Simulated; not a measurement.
Geometry relaxation of BaTiO$_{3}$

The run: geometry relaxation of BaTiO$_{3}$ (15 atoms in the cell). Method and program: DFT PBE, scalar-relativistic, plane waves, PAW, no spin polarisation.

The structure derives from a Materials Project entry. It belongs to a series of runs on one base structure; here: 0 of 3 Ba sites taken by Ca, cell and atoms relaxed. Figures and captions count atoms from 1; the log counts them from 0 in places.

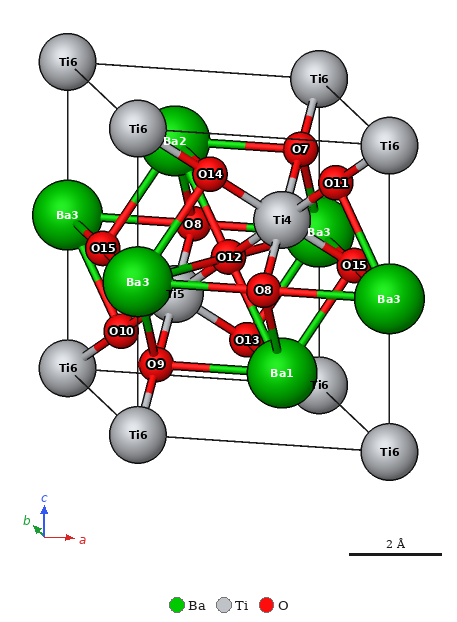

Fig. 1: The input geometry (ball-and-stick view of the cell of the calculation, seen slightly off an axis; atoms are numbered from 1 in the order of the input). An atom can appear more than once, as a periodic image.

**The input**
```yaml
crystal:
  lattice:
    - [0.0, -4.0192509337, 4.0192509337]
    - [-4.0192509337, 4.0192509337, 0.0]
    - [-4.0192509337, -4.0192509337, -4.0192509337]
  atoms:
    - { symbol: Ba, position: [0.6666666667, 0.3333333333, 0.1666666667] }
    - { symbol: Ba, position: [0.3333333333, 0.6666666667, 0.8333333333] }
    - { symbol: Ba, position: [0.0, 0.0, 0.5] }
    - { symbol: Ti, position: [0.6666666667, 0.3333333333, 0.6666666667] }
    - { symbol: Ti, position: [0.3333333333, 0.6666666667, 0.3333333333] }
    - { symbol: Ti, position: [1.0, 1.0, 1.0] }
    - { symbol: O, position: [0.8333333333, 0.6666666667, 0.8333333333] }
    - { symbol: O, position: [0.5, 0.0, 0.5] }
    - { symbol: O, position: [0.1666666667, 0.3333333333, 0.1666666667] }
    - { symbol: O, position: [0.1666666667, 0.8333333333, 0.1666666667] }
    - { symbol: O, position: [0.8333333333, 0.1666666667, 0.8333333333] }
    - { symbol: O, position: [0.5, 0.5, 0.5] }
    - { symbol: O, position: [0.6666666667, 0.8333333333, 0.1666666667] }
    - { symbol: O, position: [0.3333333333, 0.1666666667, 0.8333333333] }
    - { symbol: O, position: [0.0, 0.5, 0.5] }
basis:
  ecutwfc: 420
kpoints:
  mp_grid: { grid: [6, 6, 4] }
hamiltonian:
  xc: pbe
scf:
  occupations: { method: gaussian, width: 0.02 }
output:
  forces: true
  stress: true
  eigenvalues: true
relax:
  adjacent_minimum: "off"
  f_tol: 0.015
  max_steps: 60
  cell: { stress_tol: 0.15 }
```

Run as:
```bash
dft run input.yaml --threads 2 --pin off --max-ram 5120MiB --backend cpu --events-out ev --progress --plain --runs-dir out
```

**What the program printed**
```
Engine: dft, x86_64-unknown-linux-gnu
Pseudopotentials: kind: paw
Pseudopotential: Ba, paw, valence charge 10, recommended cutoff 420 eV (normal), Ba.paw
Pseudopotential: Ti, paw, valence charge 12, recommended cutoff 420 eV (normal), Ti.paw
Pseudopotential: O, paw, valence charge 6, recommended cutoff 420 eV (normal), O.paw
Functional definition: PBE
  parameter kappa = 0.804
  parameter beta = 0.06672455060314922
  exchange = pbe_x(kappa = kappa, mu = beta*pi^2/3)
  correlation = pbe_c(beta = beta)
Crystal: 15 atoms, lattice volume = 194.785 Å³
Basis set: ecut = 420 eV, 3851 PW (Γ), exchange–correlation on 80×80×96 points (8 copies of the dense FFT grid, shifted against one another)
Bands: 75, of which v1, the nominal top of the filled ones, is band 60 counted from 1 (59 counted from 0)
Symmetry: 36 space group operations
Space group: Pm-3m (ITA 221), of the structure as read, at distance tolerance 5.8e-5 Å
k-points: 24 of 144
Non-local potential: Ba, projectors of the file, l = 0: 3, l = 1: 2, l = 2: 2, l = 3: 2
Non-local potential: Ti, projectors of the file, l = 0: 3, l = 1: 2, l = 2: 3, l = 3: 1
Non-local potential: O, projectors of the file, l = 0: 2, l = 1: 2, l = 2: 1
PAW form: soft (Blöchl's): semilocal exchange-correlation on the pseudo side does not see the compensation charge
PAW one-centre angular grid: Ba, 194 points (default); XC on 64 Gauss nodes
PAW one-centre angular grid: Ti, 590 points (default); XC on 64 Gauss nodes
PAW one-centre angular grid: O, 110 points (default); XC on 64 Gauss nodes
Initial density: superposition of atomic densities (neutral atoms: chi_scale 0, normalization atom), corrected by the library's trained network
Initial wavefunctions: pseudopotential atomic-orbital guess
Functional: x = pbe(κ = 0.804, μ = 0.2195149727645171), c = pbe(β = 0.06672455060314922)
SCF iter   1: F=—  HF=-30478.700223 eV  |F-HF|=—  |Δ(HF+E_count)|=         —  Δρ=1.55e-3  dr2=2.84e-3  ethr=1.77e-3  ⟨swp⟩=6.2  Hψ=7474  notcnv=0  defer=16
preconditioner: auto → Resta (q_TF=auto, 2.517 Å⁻¹)  ε∞=6.0  [insulator: Δε(μ)=1.770 eV  Ē_g=11.690 eV  σ=0.020 eV  W_gap=1.00  n_scr=52 (ndim 8)  ℏωp=26.1 eV  f_vac=0.000  D(μ)=0.00/eV (n_scr^D=0)  ε∞_Penn≈6.0]
SCF iter   2: F=—  HF=-30478.699558 eV  |F-HF|=—  |Δ(HF+E_count)|=   6.65e-4  Δρ=7.52e-4  dr2=5.28e-4  ethr=2.37e-6  ⟨swp⟩=2.0  Hψ=3599  notcnv=0  defer=101
SCF iter   3: F=—  HF=-30478.699979 eV  |F-HF|=—  |Δ(HF+E_count)|=   4.20e-4  Δρ=1.20e-4  dr2=4.67e-5  ethr=4.40e-7  ⟨swp⟩=2.8  Hψ=2777  notcnv=0  defer=101
SCF iter   4: F=—  HF=-30478.699930 eV  |F-HF|=—  |Δ(HF+E_count)|=   4.87e-5  Δρ=5.51e-5  dr2=9.03e-6  ethr=3.89e-8  ⟨swp⟩=2.0  Hψ=2498  notcnv=0  defer=101
SCF iter   5: F=—  HF=-30478.699929 eV  |F-HF|=—  |Δ(HF+E_count)|=   9.79e-7  Δρ=1.01e-5  dr2=1.52e-7  ethr=7.52e-9  ⟨swp⟩=2.0  Hψ=2595  notcnv=0  defer=101
SCF iter   6: F=-30478.699929 eV  HF=-30478.699929 eV  |F-HF|=1.15e-8  |Δ(HF+E_count)|=   7.37e-9  Δρ=3.35e-6  dr2=2.38e-8  ethr=8.33e-11  ⟨swp⟩=11.5  Hψ=9001  notcnv=0
SCF 1 converged in 6 iterations: F = -30478.699929 eV  dr2 = 2.38e-8
  greatest PAW one-centre occupation: 0.999 electrons in one spin orbital (limit 2), on the Ti atom at site 5 (counted from 0), in its partial waves of l = 0
relax step   1: F+E_penalty+E_count = -30478.69992897 eV  Δ(F+E_penalty+E_count) = +0.000e0 eV  max|allowed force component| = 1.500e-26 eV/Å  Δτ_max = 0.0000 Å  P = +0.002 GPa  Ω = 194.785 Å³  (6 SCF iters, dr2 threshold 1.00e-7 eV, accepted)
Initial density: handed on by an earlier stage of this run
Initial wavefunctions: pseudopotential atomic-orbital guess (no wavefunctions were taken with the density)
iter 1 solved again at ethr=6.41e-8 eV; its pass at ethr=3.10e-3 eV (dr2=7.70e-5 eV) is discarded
SCF iter   1: F=—  HF=-30478.699964 eV  |F-HF|=—  |Δ(HF+E_count)|=         —  Δρ=3.67e-6  dr2=2.32e-8  ethr=6.41e-8  ⟨swp⟩=3.3  Hψ=13094  notcnv=0
preconditioner: auto → Resta (q_TF=auto, 2.517 Å⁻¹)  ε∞=6.0  [insulator: Δε(μ)=1.784 eV  Ē_g=11.706 eV  σ=0.020 eV  W_gap=1.00  n_scr=52 (ndim 8)  ℏωp=26.1 eV  f_vac=0.000  D(μ)=0.00/eV (n_scr^D=0)  ε∞_Penn≈6.0]
SCF iter   2: F=—  HF=-30478.699929 eV  |F-HF|=—  |Δ(HF+E_count)|=   3.52e-5  Δρ=1.91e-6  dr2=8.02e-9  ethr=1.93e-11  ⟨swp⟩=3.8  Hψ=3452  notcnv=0
iter 3 did not close the SCF: its close was put off for the readings that it lacked (scf_convergence_deferred on its scf_iter line)
SCF iter   3: F=-30478.699929 eV  HF=-30478.699929 eV  |F-HF|=1.38e-10  |Δ(HF+E_count)|=  9.75e-10  Δρ=5.19e-7  dr2=4.03e-10  ethr=6.68e-12  ⟨swp⟩=2.8  Hψ=3081  notcnv=0
iter 4 did not close the SCF: its close was put off for the readings that it lacked (scf_convergence_deferred on its scf_iter line)
SCF iter   4: F=-30478.699929 eV  HF=-30478.699929 eV  |F-HF|=2.55e-11  |Δ(HF+E_count)|=  8.00e-11  Δρ=2.19e-7  dr2=1.90e-11  ethr=1.00e-12  ⟨swp⟩=1.8  Hψ=1864  notcnv=0
iter 5 did not close the SCF: its close was put off for the readings that it lacked (scf_convergence_deferred on its scf_iter line)
SCF iter   5: F=-30478.699929 eV  HF=-30478.699929 eV  |F-HF|=1.46e-11  |Δ(HF+E_count)|=  1.46e-11  Δρ=2.35e-8  dr2=8.09e-13  ethr=1.00e-12  ⟨swp⟩=1.0  Hψ=1800  notcnv=0
iter 6 did not close the SCF: its close was put off for the readings that it lacked (scf_convergence_deferred on its scf_iter line)
SCF iter   6: F=-30478.699929 eV  HF=-30478.699929 eV  |F-HF|=3.64e-12  |Δ(HF+E_count)|=  7.28e-12  Δρ=8.22e-9  dr2=8.49e-14  ethr=1.00e-12  ⟨swp⟩=1.0  Hψ=1801  notcnv=0
SCF iter   7: F=-30478.699929 eV  HF=-30478.699929 eV  |F-HF|=3.64e-12  |Δ(HF+E_count)|=  3.64e-12  Δρ=2.95e-9  dr2=8.12e-15  ethr=1.00e-12  ⟨swp⟩=2.9  Hψ=4026  notcnv=0
SCF 2 converged in 7 iterations: F = -30478.699929 eV  dr2 = 8.12e-15
relax step   2: F+E_penalty+E_count = -30478.69992898 eV  Δ(F+E_penalty+E_count) = -1.345e-8 eV  max|allowed force component| = 4.843e-27 eV/Å  Δτ_max = 0.0000 Å  P = +0.002 GPa  Ω = 194.785 Å³  stress off target by 1.86e-3 GPa  SCF on the basis re-selected at this cell (its energy is not comparable with the rows above)  (7 SCF iters)
```

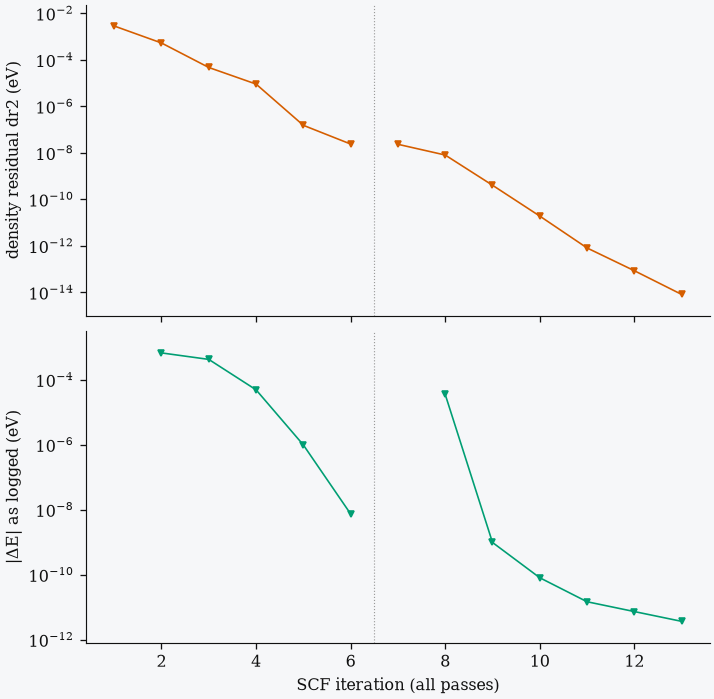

Fig. 2: Convergence of the self-consistent field: density residual dr2 and size of the energy change against the SCF iteration. The dotted lines part the SCF passes of the relaxation: geometry steps, rejected trials and re-solves on a re-selected basis. The passes take 6 and 7 iterations.

```
basis re-selected at this cell: Δ(F+E_penalty+E_count) = -1.345e-8 eV, ΔP = -0.000 GPa vs the last step (what re-selecting the basis moved, of the pressure what is left beyond the Pulay correction that the steps carried, after the strain that the cell walked since its last selection, with what the two solves' SCF thresholds leave and, on support functions, any second-order correction that the steps lacked; it is no measure of the basis error at this ecutwfc). This SCF's stress stands 1.86e-3 GPa from its target on what of the cell is left free (relax.cell.stress_tol is 1.50e-1 GPa) and its largest allowed force component is 4.84e-27 eV/Å (relax.f_tol is 1.50e-2 eV/Å): within both
SCF converged after 7 iterations
Free energy (F): -30478.699929 eV
Harris-Foulkes:  -30478.699929 eV  (|F-HF|=3.64e-12)
Internal energy: -30478.699929 eV  (E = F + TS)
E sigma→0 (E₀):  -30478.699929 eV
Fermi energy:    11.019530 eV
--- Per-component energies (eV) ---
  E_band       = -442.254602
  E_kinetic    = 2905.439373
  E_local      = -6326.299393  (includes V_loc(G=0)·N_el)
  E_nonlocal   = 609.959563
  E_hartree    = 2465.591839
  E_xc         = -1473.398369
  E_vxc        = -1637.047687  (∫ρ·V_xc dr)
  E_paw        = -20232.672131  (= ΣΔE_a)
  E_vpaw       = -925.512210  (= ΣTr[D̂ρ^β])
  E_aug_tail   = 0.022072  (compensation charges beyond the density's cutoff)
  E_ewald      = -8427.342883
  E_smearing   = -0.000000  (= −TS)
  E_closure    = -0.000000  (closes the sum)
  Σ components = -30478.699929   (vs F -30478.699929, Δ=0.00e0)
--- Forces (eV/Å), atoms counted from 1 ---
  atom   1  Ba     0.00000000    -0.00000000     0.00000000
  atom   2  Ba     0.00000000     0.00000000     0.00000000
  atom   3  Ba     0.00000000     0.00000000     0.00000000
  atom   4  Ti     0.00000000    -0.00000000    -0.00000000
  atom   5  Ti     0.00000000     0.00000000     0.00000000
  atom   6  Ti     0.00000000     0.00000000     0.00000000
  atom   7  O      0.00000000     0.00000000     0.00000000
  atom   8  O      0.00000000     0.00000000     0.00000000
  atom   9  O     -0.00000000    -0.00000000    -0.00000000
  atom  10  O      0.00000000    -0.00000000    -0.00000000
  atom  11  O     -0.00000000     0.00000000     0.00000000
  atom  12  O     -0.00000000     0.00000000     0.00000000
  atom  13  O     -0.00000000    -0.00000000     0.00000000
  atom  14  O      0.00000000     0.00000000     0.00000000
  atom  15  O      0.00000000     0.00000000     0.00000000
  max |Σ_I F_I| component: 5.35e-27 eV/Å
--- Stress (GPa, compression-positive) ---
        0.001589      -0.000276      -0.000276
       -0.000276       0.001589      -0.000276
       -0.000276      -0.000276       0.001589
  P = ⅓ Tr σ = 0.0016 GPa (0.016 kbar)
--- Band table (eV; the first three rows and the last of 24) ---
  k-point 0: bands = ["-46.4719", "-46.4701", "-46.4701", "-22.7179", "-22.7179", "-22.7174", "-22.7174", "-22.7174", "-22.7174", "-22.6852", "-22.6852", "-22.6852", "-14.5375", "-14.3373", "-14.3373", "-6.6870", "-6.2057", "-6.2057", "-6.0153", "-6.0153", "-5.8765", "-5.8765", "-5.8765", "-5.8765", "-0.1093", "-0.1093", "-0.1093", "-0.1093", "0.2727", "0.2727", "0.2727", "0.3069", "0.3069", "6.2396", "6.2396", "6.7432", "6.7432", "6.7432", "6.7432", "7.2296", "7.2296", "7.7566", "7.7566", "7.7566", "7.7566", "7.8600", "7.8600", "7.8600", "9.0384", "9.0384", "9.0384", "9.6206", "9.6206", "9.6206", "9.6206", "9.8316", "9.8316", "10.0087", "10.0087", "10.0087", "11.9117", "11.9117", "11.9117", "13.7885", "13.7885", "13.7885", "13.7885", "13.7902", "13.7902", "14.0107", "14.0107", "15.2873", "15.2873", "16.7737", "16.7737"]
  k-point 1: bands = ["-46.4717", "-46.4707", "-46.4697", "-22.7253", "-22.7252", "-22.7252", "-22.7075", "-22.7067", "-22.7067", "-22.6883", "-22.6881", "-22.6881", "-14.5157", "-14.3944", "-14.2997", "-6.6825", "-6.4749", "-6.0093", "-6.0093", "-5.9408", "-5.9408", "-5.9206", "-5.8168", "-5.8168", "-0.3279", "-0.3279", "-0.1900", "0.1192", "0.1192", "0.2776", "0.2776", "0.3911", "0.6622", "5.8761", "6.4655", "6.4655", "6.4836", "7.1315", "7.1315", "7.5426", "7.5887", "7.6538", "7.7711", "7.7711", "7.7763", "7.7763", "7.8475", "7.8475", "8.7192", "8.7192", "9.1045", "9.4483", "9.4483", "9.5349", "9.5531", "9.8315", "9.8315", "9.9498", "9.9498", "10.0468", "12.1472", "12.1971", "12.1971", "13.2730", "13.2934", "13.2934", "14.1340", "14.1344", "14.1344", "14.3220", "14.3220", "15.6567", "15.6567", "15.9633", "15.9633"]
  k-point 2: bands = ["-46.4713", "-46.4713", "-46.4695", "-22.7280", "-22.7280", "-22.7280", "-22.6967", "-22.6967", "-22.6960", "-22.6960", "-22.6960", "-22.6960", "-14.4605", "-14.4605", "-14.2866", "-6.6324", "-6.6324", "-5.9867", "-5.9867", "-5.9867", "-5.9867", "-5.7919", "-5.7919", "-5.7919", "-0.4171", "-0.4171", "-0.4171", "0.2504", "0.2504", "0.2504", "0.2504", "0.6245", "0.6245", "5.7104", "6.3653", "6.3653", "6.9721", "6.9721", "7.5187", "7.5187", "7.5187", "7.5187", "7.7851", "7.7851", "7.7851", "8.1788", "8.1788", "8.1788", "8.1788", "8.5737", "8.5737", "9.2892", "9.2892", "9.5473", "9.5473", "9.5473", "9.5473", "10.1274", "10.1274", "10.1274", "12.6723", "12.6723", "12.7363", "12.7363", "12.7363", "12.7363", "14.2584", "14.2584", "14.2584", "15.0706", "15.0706", "15.0706", "15.0706", "16.5535", "16.5535"]
  k-point 23: bands = ["-46.4707", "-46.4707", "-46.4707", "-22.7320", "-22.7320", "-22.7320", "-22.6947", "-22.6947", "-22.6947", "-22.6945", "-22.6945", "-22.6945", "-14.3880", "-14.3880", "-14.3880", "-6.6488", "-6.6488", "-6.6488", "-5.9385", "-5.9385", "-5.9385", "-5.8185", "-5.8185", "-5.8185", "0.2016", "0.2016", "0.2016", "0.4170", "0.4170", "0.4170", "0.5390", "0.5390", "0.5390", "6.1275", "6.1275", "6.1275", "7.0635", "7.0635", "7.0635", "7.2705", "7.2705", "7.2705", "7.3808", "7.3808", "7.3808", "7.8182", "7.8182", "7.8182", "8.5430", "8.5430", "8.5430", "9.1425", "9.1425", "9.1425", "9.2376", "9.2376", "9.2376", "9.2733", "9.2733", "9.2733", "12.8165", "12.8165", "12.8165", "13.6666", "13.6666", "13.6666", "13.6769", "13.6769", "13.6769", "15.0418", "15.0418", "15.0418", "16.5299", "16.5299", "16.5299"]
--- Relaxed structure (1 steps of the walk, 1 accepted, 1 SCFs on fresh bases) ---
  F+E_penalty+E_count = -30478.69992898 eV   max|allowed force component| = 4.843e-27 eV/Å   (the final SCF, on the basis selected at the relaxed cell)
  cell:  # Å, volume = 194.7855 Å³
    - [0.0, -4.0192509337, 4.0192509337]
    - [-4.0192509337, 4.0192509337, 0.0]
    - [-4.0192509337, -4.0192509337, -4.0192509337]
  atoms:
    - { symbol: Ba, position: [0.6666666666666665, 0.33333333333333326, 0.16666666666666669] }
    - { symbol: Ba, position: [0.3333333333333333, 0.6666666666666665, 0.8333333333333335] }
    - { symbol: Ba, position: [0.0, 0.0, 0.5] }
    - { symbol: Ti, position: [0.6666666666666665, 0.33333333333333326, 0.6666666666666666] }
    - { symbol: Ti, position: [0.33333333333333326, 0.6666666666666666, 0.3333333333333333] }
    - { symbol: Ti, position: [1.0, 1.0, 1.0] }
    - { symbol: O, position: [0.8333333333333331, 0.6666666666666667, 0.8333333333333333] }
    - { symbol: O, position: [0.5, 0.0, 0.5] }
    - { symbol: O, position: [0.16666666666666663, 0.3333333333333333, 0.16666666666666666] }
    - { symbol: O, position: [0.16666666666666666, 0.8333333333333333, 0.16666666666666669] }
    - { symbol: O, position: [0.8333333333333331, 0.1666666666666666, 0.8333333333333333] }
    - { symbol: O, position: [0.5, 0.5, 0.5] }
    - { symbol: O, position: [0.6666666666666665, 0.8333333333333333, 0.16666666666666669] }
    - { symbol: O, position: [0.3333333333333332, 0.1666666666666666, 0.8333333333333334] }
    - { symbol: O, position: [0.0, 0.5, 0.5] }
```

**Trajectory as extended XYZ (Å, eV, eV/Å), 2 frames, from step=1 to step=2**
```
15
Lattice="0.0000 -4.0193 4.0193 -4.0193 4.0193 0.0000 -4.0193 -4.0193 -4.0193" Properties=species:S:1:pos:R:3:forces:R:3 step=1 energy=-30478.69993 pressure_GPa=0.00
Ba   -2.0096   -2.0096    2.0096    0.0000   0.0000   0.0000
Ba   -6.0289   -2.0096   -2.0096    0.0000   0.0000   0.0000
Ba   -2.0096   -2.0096   -2.0096    0.0000   0.0000   0.0000
Ti   -4.0193   -4.0193    0.0000    0.0000   0.0000   0.0000
Ti   -4.0193    0.0000    0.0000    0.0000   0.0000   0.0000
Ti   -8.0385   -4.0193    0.0000    0.0000   0.0000   0.0000
O    -6.0289   -4.0193    0.0000    0.0000   0.0000   0.0000
O    -2.0096   -4.0193    0.0000    0.0000   0.0000   0.0000
O    -2.0096    0.0000    0.0000    0.0000   0.0000   0.0000
O    -4.0193    2.0096    0.0000    0.0000   0.0000   0.0000
O    -4.0193   -6.0289    0.0000    0.0000   0.0000   0.0000
O    -4.0193   -2.0096    0.0000    0.0000   0.0000   0.0000
O    -4.0193    0.0000    2.0096    0.0000   0.0000   0.0000
O    -4.0193   -4.0193   -2.0096    0.0000   0.0000   0.0000
O    -4.0193    0.0000   -2.0096    0.0000   0.0000   0.0000
15
Lattice="0.0000 -4.0193 4.0193 -4.0193 4.0193 0.0000 -4.0193 -4.0193 -4.0193" Properties=species:S:1:pos:R:3:forces:R:3 step=2 energy=-30478.69993 pressure_GPa=0.00
Ba   -2.0096   -2.0096    2.0096    0.0000   0.0000   0.0000
Ba   -6.0289   -2.0096   -2.0096    0.0000   0.0000   0.0000
Ba   -2.0096   -2.0096   -2.0096    0.0000   0.0000   0.0000
Ti   -4.0193   -4.0193    0.0000    0.0000   0.0000   0.0000
Ti   -4.0193    0.0000    0.0000    0.0000   0.0000   0.0000
Ti   -8.0385   -4.0193    0.0000    0.0000   0.0000   0.0000
O    -6.0289   -4.0193    0.0000    0.0000   0.0000   0.0000
O    -2.0096   -4.0193    0.0000    0.0000   0.0000   0.0000
O    -2.0096    0.0000    0.0000    0.0000   0.0000   0.0000
O    -4.0193    2.0096    0.0000    0.0000   0.0000   0.0000
O    -4.0193   -6.0289    0.0000    0.0000   0.0000   0.0000
O    -4.0193   -2.0096    0.0000    0.0000   0.0000   0.0000
O    -4.0193    0.0000    2.0096    0.0000   0.0000   0.0000
O    -4.0193   -4.0193   -2.0096    0.0000   0.0000   0.0000
O    -4.0193    0.0000   -2.0096    0.0000   0.0000   0.0000
```

**Summary**

- outcome: converged
- space group (tolerance 0.01 Å): Pm-3m (221)
- electrons treated: 120
- free energy: −30478.6999 eV
- Fermi energy: 11.020 eV
- gap on the k-point mesh: 1.78 eV
- pressure: 0.00 GPa
- final volume: 194.79 Å³
- largest force (length of the vector) at the end: under 0.001 eV/Å
- final cell: a = 5.684 Å, b = 5.684 Å, c = 6.962 Å, α = 90.00°, β = 90.00°, γ = 120.00°
- hardware: 2 threads of Intel Xeon @ 2.50GHz (Skylake/Cascade Lake), 189 GiB of memory available, shared host
- wall time: 51 s (CPU time 98 s)
- peak memory: 0.73 GiB
